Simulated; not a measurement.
# MgO: properties of a relaxed candidate

This session takes a relaxed cell of MgO and sets out to get the carriers' masses, repeat the electronic structure at other levels of theory and compute the optical spectrum.

Program: the unnamed code. Level of theory: DFT PBE, scalar-relativistic, plane waves, PAW, unless a step names another level. These are calculated values, not measurements.

**The experiment to reproduce.**

From “Electronic structure of alkaline earth and post-transition metal oxides”, 2009, arxiv:0908.1581, for a bulk crystal of MgO: band gap 7.83 eV.

The results are compared with them further down.

## Step 1: Starting point

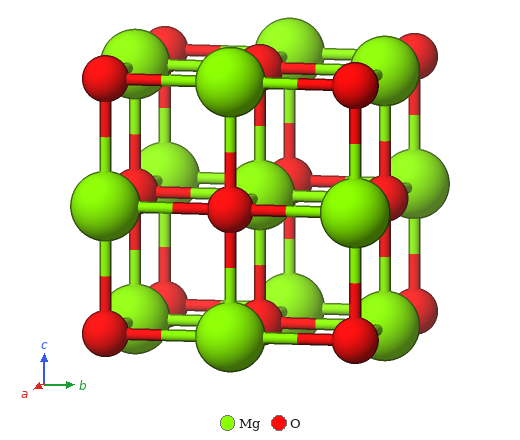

Start, viewed slightly off an axis; magnesium green, oxygen red. Atoms on the faces are drawn again on the opposite ones. The cell drawn here is the conventional one.

Coordinates:

```xyz
2
Lattice="0.0000 2.1267 2.1267 2.1267 0.0000 2.1267 2.1267 2.1267 0.0000" Properties=species:S:1:pos:R:3 pbc="T T T"
Mg    2.1267    2.1267    2.1267
O     0.0000    0.0000    0.0000
```

The cell was relaxed beforehand at this level, from a generated guess; it is a trial structure. At a tolerance of 0.02 Å it has space group Fm-3m (No. 225); it has 9.62 Å³/atom, an uncorrected energy of -2.68 eV/atom over the elements and, on its mesh, gap 4.46 eV.

## Step 2: Band edges anywhere in the zone

input.yaml reads:

```yaml
crystal:
  lattice:
    - [0.0, 2.1266944649, 2.1266944649]
    - [2.1266944649, 0.0, 2.1266944649]
    - [2.1266944649, 2.1266944649, 0.0]
  atoms:
    - { symbol: Mg, position: [0.5, 0.5, 0.5] }
    - { symbol: O, position: [0.0, 0.0, 0.0] }
basis:
  ecutwfc: 420
kpoints:
  mp_grid: { grid: [10, 10, 10] }
  band_path: { path: [VBM, CBM], npoints: 2 }
hamiltonian:
  xc: pbe
scf:
  occupations: { method: gaussian, width: 0.02 }
output:
  forces: false
  stress: false
  eigenvalues: true
checkpoint:
  read: start.run
  write: ck
  compress: false
  write_wavefunctions: false
  write_every: 100000
```

Started as:

```console
> dft run input.yaml --threads 1 --pin off --max-ram 2560MiB --backend cpu --events-out ev --progress --plain --runs-dir out
```

What it wrote:

```text
[... 48 lines left out ...]
SCF converged after 6 iterations
Free energy (F): -2494.139011 eV
Harris-Foulkes:  -2494.139011 eV  (|F-HF|=0.00e0)
Internal energy: -2494.139011 eV  (E = F + TS)
E sigma→0 (E₀):  -2494.139011 eV
Fermi energy:    10.009044 eV
--- Per-component energies (eV) ---
  E_band       = -298.599865
  E_kinetic    = 255.011486
  E_local      = -1620.811148  (includes V_loc(G=0)·N_el)
  E_nonlocal   = 142.756334
  E_hartree    = 560.909909
  E_xc         = -105.025366
  E_vxc        = -134.569680  (∫ρ·V_xc dr)
  E_paw        = -450.143796  (= ΣΔE_a)
  E_vpaw       = -62.809147  (= ΣTr[D̂ρ^β])
  E_aug_tail   = 0.002471  (compensation charges beyond the density's cutoff)
  E_ewald      = -1276.838901
  E_smearing   = -0.000000  (= −TS)
  E_closure    = 0.000000  (closes the sum)
  Σ components = -2494.139011   (vs F -2494.139011, Δ=0.00e0)
--- Band table (eV; the first three rows and the last of 47) ---
  k-point 0: bands = ["-64.6241", "-31.3486", "-31.3486", "-31.3486", "-9.3293", "7.7773", "7.7773", "7.7773", "12.2407", "23.4293", "23.4293", "23.4293"]
  k-point 1: bands = ["-64.6234", "-31.3560", "-31.3494", "-31.3494", "-9.2259", "7.1319", "7.7127", "7.7127", "12.8712", "22.1829", "23.6570", "23.6570"]
  k-point 2: bands = ["-64.6216", "-31.3752", "-31.3513", "-31.3513", "-8.9425", "5.8436", "7.5509", "7.5509", "14.0699", "20.6613", "24.1043", "24.1043"]
  k-point 46: bands = ["-64.6142", "-31.4000", "-31.3878", "-31.3758", "-7.8215", "4.5640", "5.3443", "6.1019", "18.6433", "19.2904", "19.7374", "23.3330"]
```

Wall time 1.2 s (1 thread of Arm Neoverse V2, shared host); peak memory 0.24 GiB.

start.run is the saved state of the run that this one goes on from.

## Step 3: Eigenvalues a small step from each edge

input.yaml reads:

```yaml
crystal:
  lattice:
    - [0.0, 2.1266944649, 2.1266944649]
    - [2.1266944649, 0.0, 2.1266944649]
    - [2.1266944649, 2.1266944649, 0.0]
  atoms:
    - { symbol: Mg, position: [0.5, 0.5, 0.5] }
    - { symbol: O, position: [0.0, 0.0, 0.0] }
basis:
  ecutwfc: 420
kpoints:
  mp_grid: { grid: [10, 10, 10] }
hamiltonian:
  xc: pbe
scf:
  occupations: { method: gaussian, width: 0.02 }
output:
  forces: false
  stress: false
  eigenvalues: true
  eigenstates:
    kpoints:
      - [0.0, 0.0, 0.0]
      - [0.0, 0.006769479, 0.006769479]
      - [0.0, -0.006769479, -0.006769479]
      - [0.006769479, 0.0, 0.006769479]
      - [-0.006769479, 0.0, -0.006769479]
      - [0.006769479, 0.006769479, 0.0]
      - [-0.006769479, -0.006769479, 0.0]
      - [0.004786744, 0.004786744, 0.009573489]
      - [-0.004786744, -0.004786744, -0.009573489]
      - [0.004786744, 0.009573489, 0.004786744]
      - [-0.004786744, -0.009573489, -0.004786744]
      - [0.009573489, 0.004786744, 0.004786744]
      - [-0.009573489, -0.004786744, -0.004786744]
      - [0.007816721, 0.007816721, 0.007816721]
      - [-0.007816721, -0.007816721, -0.007816721]
      - [0.0, 0.0, 0.0]
      - [0.0, 0.006769479, 0.006769479]
      - [0.0, -0.006769479, -0.006769479]
      - [0.006769479, 0.0, 0.006769479]
      - [-0.006769479, 0.0, -0.006769479]
      - [0.006769479, 0.006769479, 0.0]
      - [-0.006769479, -0.006769479, 0.0]
      - [0.004786744, 0.004786744, 0.009573489]
      - [-0.004786744, -0.004786744, -0.009573489]
      - [0.004786744, 0.009573489, 0.004786744]
      - [-0.004786744, -0.009573489, -0.004786744]
      - [0.009573489, 0.004786744, 0.004786744]
      - [-0.009573489, -0.004786744, -0.004786744]
      - [0.007816721, 0.007816721, 0.007816721]
      - [-0.007816721, -0.007816721, -0.007816721]
    e_range: [-5.963418, 5.963418]
checkpoint:
  read: start.run
  write: ck
  compress: false
  write_wavefunctions: false
  write_every: 100000
```

Started as:

```console
> dft run input.yaml --threads 1 --pin off --max-ram 2560MiB --backend cpu --events-out ev --progress --plain --runs-dir out
```

What it wrote (excerpt; [...] marks lines left out):

```text
[...]
NSCF: frozen V_eff on 30 k-points
SCF converged after 6 iterations
Free energy (F): -2494.139011 eV
[...]
E sigma→0 (E₀):  -2494.139011 eV
Fermi energy:    10.009044 eV
[...]
--- Band table (eV; the first three rows and the last of 47) ---
  k-point 0: bands = ["-64.6241", "-31.3486", "-31.3486", "-31.3486", "-9.3293", "7.7773", "7.7773", "7.7773", "12.2407", "23.4293", "23.4293", "23.4293"]
[...]
```

Run time: 1.1 s. Hardware: 1 thread of Arm Neoverse V2, shared host; peak memory 0.24 GiB.

The search puts the valence top at k = (0.000, 0.000, 0.000) and the conduction bottom at (0.000, 0.000, 0.000), 4.46 eV apart.

Curvature masses (electron masses; step 0.02 1/Å; n/a where the band is flat or the point is no extremum):

```csv
carrier,band,x,y,z,[110],[101],[011],[111]
hole,8,2.15,2.15,2.15,6.00,6.00,6.00,3.76
hole,7,2.15,2.15,2.15,2.15,2.15,2.15,3.76
hole,6,0.38,0.38,0.38,0.34,0.34,0.34,0.33
electron,9,0.34,0.34,0.34,0.34,0.34,0.34,0.34
```

## Step 4: The same geometry with HSE06

input.yaml reads:

```yaml
crystal:
  lattice:
    - [0.0, 2.1266944649, 2.1266944649]
    - [2.1266944649, 0.0, 2.1266944649]
    - [2.1266944649, 2.1266944649, 0.0]
  atoms:
    - { symbol: Mg, position: [0.5, 0.5, 0.5] }
    - { symbol: O, position: [0.0, 0.0, 0.0] }
basis:
  ecutwfc: 420
kpoints:
  mp_grid: { grid: [8, 8, 8] }
  band_path:
    path:
      - [[0.0, 0.0, 0.0], [0.5, 0.0, 0.5], [0.625, 0.25, 0.625]]
      - [[0.375, 0.375, 0.75], [0.0, 0.0, 0.0], [0.5, 0.5, 0.5], [0.5, 0.25, 0.75], [0.5, 0.0, 0.5]]
    npoints: 4
hamiltonian:
  xc: hse06
scf:
  occupations: { method: gaussian, width: 0.02 }
output:
  forces: true
  stress: true
  eigenvalues: true
  populations: true
  dos: { projected: true, de: 0.02 }
  bader: false
  write_density: true
  write_potential: true
  elf: true
  volumetric_format: npy
```

Started as:

```console
> dft run input.yaml --threads 1 --pin off --max-ram 2560MiB --backend cpu --events-out ev --progress --plain --runs-dir out
```

What it wrote:

```text
Warning: output.stress: scf.convergence.dr2_threshold = 1e-7 eV (the SCF's general default) is looser than the 2e-10 eV advised for a printed stress (1e-10 eV for each atom of the cell: 2). What an SCF threshold leaves in a stress goes as its square root, and in the free energy as the threshold itself, and one threshold admits the most on a small cell: of the crystals measured, under no hybrid functional and no lock of the moments, on runs that ended without the residual-converged pass, on stresses that held no estimate of that error, the worst erred by over 100 MPa in a component at 1e-7 eV an atom and by under 5 at 1e-10. Set scf.convergence.dr2_threshold to 2e-10 eV or tighter. The threshold is an SCF's pass mark: one that does not reach it within its budget of iterations ends unconverged, or closes short of it on a stop that the run arms, and scf.convergence.dr2_threshold's page says what that costs each kind of run
Warning: output.stress: scf.exx.energy_threshold = 1e-6 eV is looser than the 2e-8 eV advised for a stress under a hybrid functional (1e-8 eV for each atom of the cell: 2). Every SCF of the exchange loop can meet its threshold on dr2 while the loop round them stops early: no threshold on dr2 bounds what that leaves in the stress. Set scf.exx.energy_threshold to 2e-8 eV or tighter. The threshold is the loop's pass mark: a loop that does not reach it within its budget of cycles ends unconverged, and scf.exx.energy_threshold's page has the law
Warning: RAYON_NUM_THREADS=1 ignored (pool sized by the plan → 1); use --threads N
Engine: dft, aarch64-unknown-linux-gnu
Pseudopotentials: kind: paw
Pseudopotential: Mg, paw, valence charge 10, recommended cutoff 420 eV (normal), Mg.paw
Pseudopotential: O, paw, valence charge 6, recommended cutoff 420 eV (normal), O.paw
Functional definition: HSE06
  parameter a = 0.25
  parameter omega = 0.11/bohr
  exchange = pbe_x - a*pbe_x_sr(omega) + a*exact_x_sr(omega)
  correlation = pbe_c
Crystal: 2 atoms, lattice volume = 19.237 Å³
Basis set: ecut = 420 eV, 339 PW (Γ), exchange–correlation on 48×48×48 points (8 copies of the dense FFT grid, shifted against one another)
Bands: 12, of which v1, the nominal top of the filled ones, is band 8 counted from 1 (7 counted from 0)
Symmetry: 48 space group operations
Space group: Fm-3m (ITA 225), of the structure as read, at distance tolerance 2.7e-5 Å
k-points: 29 of 512
Non-local potential: Mg, projectors of the file, l = 0: 3, l = 1: 2, l = 2: 1
Non-local potential: O, projectors of the file, l = 0: 2, l = 1: 2, l = 2: 1
PAW form: soft (Blöchl's): semilocal exchange-correlation on the pseudo side does not see the compensation charge
PAW frozen core: Mg, regenerated for the run's functional, and the local potential with it (the file was generated under x = pbe(κ = 0.804, μ = 0.2195149727645171), c = pbe(β = 0.06672455060314922))
PAW frozen core: O, regenerated for the run's functional, and the local potential with it (the file was generated under x = pbe(κ = 0.804, μ = 0.2195149727645171), c = pbe(β = 0.06672455060314922))
PAW one-centre angular grid: Mg, 110 points (default); XC on 96 Gauss nodes
PAW one-centre angular grid: O, 110 points (default); XC on 96 Gauss nodes
Initial density: superposition of atomic densities (neutral atoms: chi_scale 0, normalization atom), corrected by the library's trained network
Initial wavefunctions: pseudopotential atomic-orbital guess
Functional: x = pbe(κ = 0.804, μ = 0.2195149727645171), c = pbe(β = 0.06672455060314922), warm-up for x = pbe(κ = 0.804, μ = 0.2195149727645171) + 0.25 (exact − pbe) at short range (hse, ω = 0.20786987370883472 Å⁻¹), c = pbe(β = 0.06672455060314922); HSE06 as pw.x's `hse` composes it (authors' and Libxc's form: `xc: wpbeh`)
SCF iter   1: F=—  HF=-2494.139459 eV  |F-HF|=—  |Δ(HF+E_count)|=         —  Δρ=5.30e-4  dr2=8.18e-6  ethr=1.77e-3  ⟨swp⟩=2.0  Hψ=2280  notcnv=0
preconditioner: auto → none  [insulator: Δε(μ)=4.463 eV  Ē_g=18.210 eV  σ=0.020 eV  W_gap=1.00  n_scr=8 (ndim 8)  ℏωp=23.9 eV  f_vac=0.000  D(μ)=0.00/eV (n_scr^D=0)]
SCF iter   2: F=-2494.139619 eV  HF=-2494.139579 eV  |F-HF|=4.05e-5  |Δ(HF+E_count)|=   1.20e-4  Δρ=2.65e-4  dr2=1.81e-6  ethr=5.11e-8  ⟨swp⟩=3.7  Hψ=867  notcnv=0  defer=4
SCF 1 stopped early in 2 iterations: F = -2494.139619 eV  dr2 = 1.81e-6
Initial density: handed on by an earlier stage of this run
Initial wavefunctions: those handed on with the density
Functional: x = pbe(κ = 0.804, μ = 0.2195149727645171) + 0.25 (exact − pbe) at short range (hse, ω = 0.20786987370883472 Å⁻¹), c = pbe(β = 0.06672455060314922); HSE06 as pw.x's `hse` composes it (authors' and Libxc's form: `xc: wpbeh`)
Exchange kernel: α = 0.2500, screened, ω = 0.2079 Å⁻¹, Wigner–Seitz truncation, v(0) = 1046.6447 eV·Å³, q-mesh 8×8×8, nearest image of the exchange supercell L = 24.06 Å, pair-density grid 12×12×12, without the augmentation charges, whose exchange is taken in its separable form by FFT convolution over the k-point mesh (sized by the pseudopotential files, 18×18×18 at the most), smooth part of the exact exchange by density-matrix convolution
Frozen-core exchange: fock
SCF iter   1: F=—  HF=-2494.335508 eV  |F-HF|=—  |Δ(HF+E_count)|=         —  Δρ=7.72e-3  dr2=6.27e-3  ethr=1.13e-7  ⟨swp⟩=6.4  Hψ=1714  notcnv=0
preconditioner: auto → none  [insulator: Δε(μ)=6.141 eV  Ē_g=20.713 eV  σ=0.020 eV  W_gap=1.00  n_scr=8 (ndim 8)  ℏωp=23.9 eV  f_vac=0.000  D(μ)=0.00/eV (n_scr^D=0)]
SCF iter   2: F=—  HF=-2494.333118 eV  |F-HF|=—  |Δ(HF+E_count)|=   2.39e-3  Δρ=3.90e-3  dr2=1.29e-3  ethr=1.13e-7  ⟨swp⟩=4.1  Hψ=996  notcnv=0
SCF iter   3: F=—  HF=-2494.336303 eV  |F-HF|=—  |Δ(HF+E_count)|=   3.19e-3  Δρ=1.62e-3  dr2=5.73e-4  ethr=1.13e-7  ⟨swp⟩=4.0  Hψ=1068  notcnv=0
SCF iter   4: F=—  HF=-2494.336153 eV  |F-HF|=—  |Δ(HF+E_count)|=   1.51e-4  Δρ=5.40e-4  dr2=5.93e-5  ethr=1.13e-7  ⟨swp⟩=4.0  Hψ=982  notcnv=0
iter 5 solved again at ethr=2.56e-9 eV; its pass at ethr=1.13e-7 eV (dr2=4.09e-7 eV) is discarded
SCF iter   5: F=—  HF=-2494.336139 eV  |F-HF|=—  |Δ(HF+E_count)|=   1.34e-5  Δρ=7.34e-5  dr2=4.58e-6  ethr=2.56e-9  ⟨swp⟩=2.7  Hψ=1375  notcnv=0
SCF iter   6: F=-2494.336163 eV  HF=-2494.336165 eV  |F-HF|=1.53e-6  |Δ(HF+E_count)|=   2.55e-5  Δρ=1.20e-4  dr2=3.04e-6  ethr=2.56e-9  ⟨swp⟩=3.9  Hψ=815  notcnv=0
SCF 2 stopped early in 6 iterations: F = -2494.336163 eV  dr2 = 3.04e-6
hybrid outer 1: dexx = +3.518e-3 eV, tail = 3.86e-5 eV
Exchange kernel: α = 0.2500, screened, ω = 0.2079 Å⁻¹, Wigner–Seitz truncation, v(0) = 1046.6447 eV·Å³, q-mesh 8×8×8, nearest image of the exchange supercell L = 24.06 Å, pair-density grid 12×12×12, without the augmentation charges, whose exchange is taken in its separable form by FFT convolution over the k-point mesh (sized by the pseudopotential files, 18×18×18 at the most), smooth part of the exact exchange by density-matrix convolution
Frozen-core exchange: fock
SCF iter   1: F=—  HF=-2494.336130 eV  |F-HF|=—  |Δ(HF+E_count)|=         —  Δρ=8.05e-5  dr2=1.09e-6  ethr=1.21e-6  ⟨swp⟩=2.1  Hψ=699  notcnv=0
preconditioner: auto → none  [insulator: Δε(μ)=6.176 eV  Ē_g=20.703 eV  σ=0.020 eV  W_gap=1.00  n_scr=8 (ndim 8)  ℏωp=23.9 eV  f_vac=0.000  D(μ)=0.00/eV (n_scr^D=0)]
SCF iter   2: F=—  HF=-2494.336129 eV  |F-HF|=—  |Δ(HF+E_count)|=   3.59e-7  Δρ=1.66e-5  dr2=4.86e-8  ethr=6.66e-9  ⟨swp⟩=3.2  Hψ=781  notcnv=0
SCF iter   3: F=—  HF=-2494.336130 eV  |F-HF|=—  |Δ(HF+E_count)|=   1.95e-7  Δρ=1.67e-5  dr2=3.85e-8  ethr=1.16e-10  ⟨swp⟩=4.0  Hψ=1042  notcnv=0
SCF iter   4: F=-2494.336130 eV  HF=-2494.336130 eV  |F-HF|=2.04e-10  |Δ(HF+E_count)|=   1.32e-8  Δρ=1.58e-6  dr2=6.22e-10  ethr=1.16e-10  ⟨swp⟩=3.0  Hψ=694  notcnv=0
SCF 3 converged in 4 iterations: F = -2494.336130 eV  dr2 = 6.22e-10
  Residual-converged pass: ⟨swp⟩=3.0  Hψ=639  notcnv=0  max |occ|·‖R‖ = 2.3e-6 eV (tolerance 2.4e-6 eV)  dr2=6.19e-10  dr2_onsite=7.81e-11  max |Δocc| = 0.0e0
hybrid outer 2: dexx = +1.640e-7 eV, tail = 1.08e-8 eV, Δε = 3.95e-3 eV (about 1.42e-4 eV left of the loop's levels)
NSCF: frozen V_eff on 26 k-points
hybrid SCF converged: 2 outer / 10 inner (+2 warm-up), last move |dexx| = 1.64e-7 eV, tail = 1.08e-8 eV
Stability not checked: this state was not tested for a lower state beside it, because the functional holds exact exchange (a hybrid, or Hartree-Fock), whose exchange loop this test does not read (fock_operator; see scf.lower_state_search)
Free energy (F): -2494.336130 eV
Frozen-core exchange: fock
Harris-Foulkes:  -2494.336130 eV  (|F-HF|=2.04e-10)
Internal energy: -2494.336130 eV  (E = F + TS)
E sigma→0 (E₀):  -2494.336130 eV
Fermi energy:    9.624086 eV
--- Per-component energies (eV) ---
  E_band       = -345.943461
  E_kinetic    = 256.002460
  E_local      = -1621.156791  (includes V_loc(G=0)·N_el)
  E_nonlocal   = 141.018056
  E_hartree    = 561.884056
  E_xc         = -84.664249
  E_vxc        = -107.480099  (∫ρ·V_xc dr)
  E_exx        = -71.387720  (= α·E_x^exact, valence–valence)
  E_paw        = -399.133948  (= ΣΔE_a)
  E_vpaw       = 4.677645  (= ΣTr[D̂ρ^β])
  E_aug_tail   = 0.002448  (compensation charges beyond the density's cutoff)
  E_ewald      = -1276.838901
  E_core_change = -0.061541  (= ΣΔE_core)
  E_smearing   = -0.000000  (= −TS)
  E_closure    = 0.000001  (closes the sum)
  Σ components = -2494.336130   (vs F -2494.336130, Δ=4.55e-13)
--- Forces (eV/Å), atoms counted from 1 ---
  atom   1  Mg     0.00000000    -0.00000000     0.00000000
  atom   2  O     -0.00000000     0.00000000     0.00000000
  max |Σ_I F_I| component: 2.33e-29 eV/Å
--- Stress (GPa, compression-positive) ---
       -5.708373      -0.000000       0.000000
       -0.000000      -5.708373       0.000000
       -0.000000       0.000000      -5.708373
  P = ⅓ Tr σ = -5.7084 GPa (-57.084 kbar)
--- Band table (eV; the first three rows and the last of 29) ---
  k-point 0: bands = ["-70.2134", "-35.0879", "-35.0879", "-35.0879", "-12.1280", "6.5366", "6.5366", "6.5366", "12.7116", "24.1298", "24.1298", "24.1298"]
  k-point 1: bands = ["-70.2123", "-35.0993", "-35.0889", "-35.0889", "-11.9601", "5.5784", "6.4295", "6.4295", "13.6404", "22.4242", "24.4933", "24.4933"]
  k-point 2: bands = ["-70.2097", "-35.1266", "-35.0914", "-35.0914", "-11.5267", "3.8026", "6.1834", "6.1834", "15.1750", "20.8970", "24.9819", "24.9819"]
  k-point 28: bands = ["-70.2033", "-35.1332", "-35.1332", "-35.1149", "-10.5385", "3.4872", "3.4872", "4.7028", "19.9912", "19.9912", "20.4338", "23.8158"]
--- Löwdin populations: 2 sites ---
  site symbol       q [e]
     0     Mg      8.4440
     1      O      7.4118
  spilling = 0.009009 (of n_electrons = 16.000000)
```

It took 93 s on 1 thread of Arm Neoverse V2, shared host; peak memory 0.86 GiB.

By site:

```
atom  Löwdin electrons
 Mg1              8.44
  O2              7.41
```

bands.tsv at the labelled points (eV, zero at the valence-band top; the bands nearest the gap):

```
point  band 6  band 7  band 8  band 9
    Γ    0.00    0.00    0.00    6.18
    X   -4.23   -1.42   -1.42   10.82
    U   -3.61   -2.80   -1.20   11.79
    K   -3.61   -2.80   -1.20   11.79
    Γ    0.00    0.00    0.00    6.18
    L   -4.78   -0.68   -0.68    9.50
    W   -3.05   -3.05   -1.83   13.46
    X   -4.23   -1.42   -1.42   10.82
```

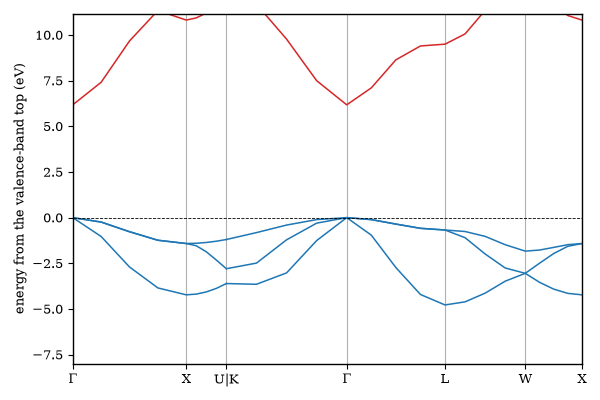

Bands along the path; filled bands blue, empty bands red. Deeper bands lie below the window drawn.

Counts of states by energy window (eV from the valence-band top), total and by projection:

| from | to | total | Mg 3s | O 2p |
| --- | --- | --- | --- | --- |
| -4 | -3 | 1.36 | 0.15 | 1.15 |
| -3 | -2 | 0.83 | 0.03 | 0.76 |
| -2 | -1 | 1.87 | 0.02 | 1.80 |
| -1 | 0 | 1.58 | 0.00 | 1.55 |
| 0 | 1 | 0.00 | 0.00 | 0.00 |
| 1 | 2 | 0.00 | 0.00 | 0.00 |
| 2 | 3 | 0.00 | 0.00 | 0.00 |
| 3 | 4 | 0.00 | 0.00 | 0.00 |
| 4 | 5 | 0.00 | 0.00 | 0.00 |
| 5 | 6 | 0.00 | 0.00 | 0.00 |
| 6 | 7 | 0.01 | 0.00 | 0.00 |
| 7 | 8 | 0.05 | 0.03 | 0.01 |
| 8 | 9 | 0.11 | 0.07 | 0.02 |
| 9 | 10 | 0.30 | 0.15 | 0.04 |
| 10 | 11 | 0.49 | 0.19 | 0.05 |

Below -4 eV lie 10 or so more states.

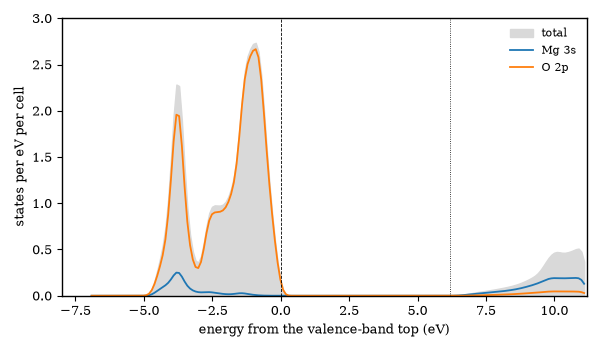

Total and projected density of states, smoothed over about 0.40 eV. The dotted line marks the lowest empty level found on the path.

The maps below are laid out on this run's own conventional cell (a, b, c = 4.253, 4.253, 4.253 Å).

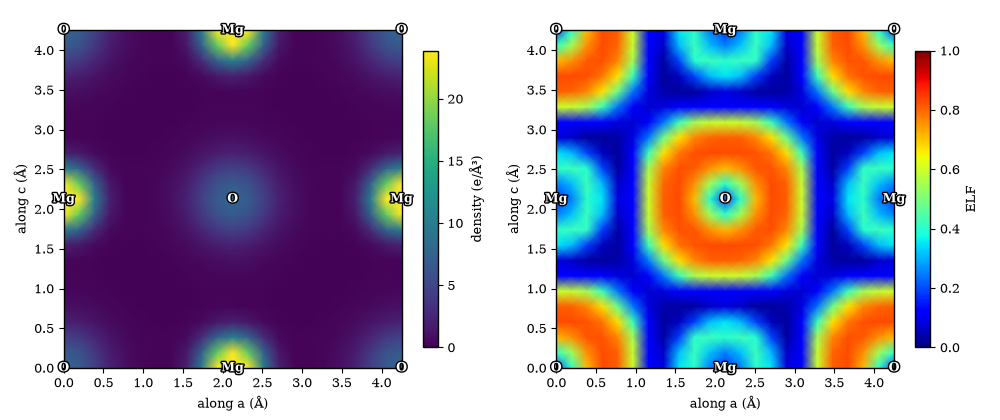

Density (left) and ELF (right) in a lattice plane of the grid's cell (edges 4.25 and 4.25 Å, at 0.000 of the third edge), which holds Mg and O. Only atoms in the plane are labelled; the density scale stops at 23.88 e/Å³. Both are smooth fields of the valence electrons: close to the nuclei they are not physical.

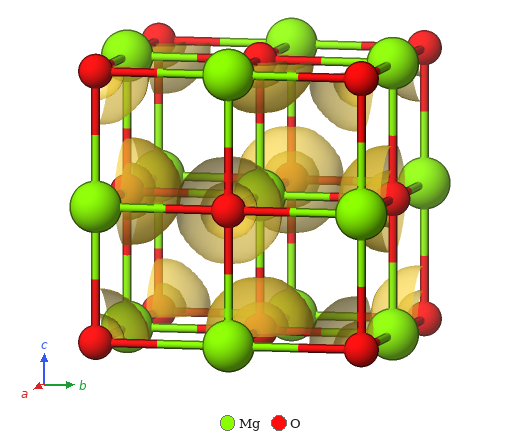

Surface of ELF = 0.77, drawn in one cell.

Outside the cores ELF peaks at 0.83 in the shell around O, 0.6 Å from O.

## Step 5: The levels side by side

```csv
level,gap (eV),gap less that of HSE06 (eV),pressure (GPa),CPU time,against the first
PBE,4.46,-1.71,0.0,8.7 s,× 1
HSE06,6.17,+0.00,-5.7,93 s,× 11
```

All at the geometry relaxed with the first. Hybrids ran on coarser meshes and shorter paths, so their times and gaps are not like for like.

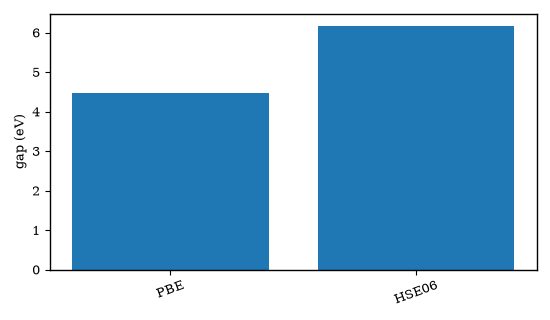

The gap at each level.

(Part 1 of 2 ends here.)
